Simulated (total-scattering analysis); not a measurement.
# Aqueous RbBr at different concentrations

Shown are three simulated samples of aqueous RbBr at 300 K that differ in molality. The method: classical molecular dynamics, Joung-Cheatham ions (J. Phys. Chem. B 112, 9020 (2008)); SPC/E water (Berendsen, Grigera and Straatsma, J. Phys. Chem. 91, 6269 (1987)). Each curve is an average over some 12 ps.

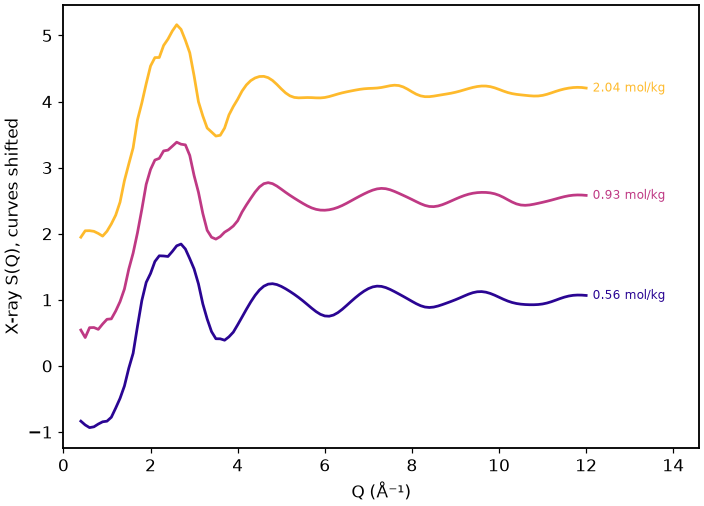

| molality (mol/kg) | density (g/cm³) | highest peak of S(Q) (Å⁻¹) | S there |
| --- | --- | --- | --- |
| 0.56 | 1.06 | 2.67 | 1.85 |
| 0.93 | 1.11 | 2.60 | 1.86 |
| 2.04 | 1.23 | 2.61 | 2.01 |

The density rises by 15 % from 0.56 mol/kg to 2.04 mol/kg. The highest peak of the X-ray S(Q) goes from 1.85 to 2.01. S(Q) may fall below zero in this (Faber–Ziman) form, because a smooth part from the difference between the atoms, ⟨f²⟩ − ⟨f⟩², is taken off first.

Measured cost of this study's runs, whether or not they are used above (LAMMPS, dynamics of 21800 steps in all), all on 1 thread of Arm Neoverse V1, shared host:

| formula | atoms | wall time |
| --- | --- | --- |
| RbH200BrO100 | 906 | 86 s |
| RbH120BrO60 | 910 | 87 s |
| Rb11H600Br11O300 | 922 | 86 s |
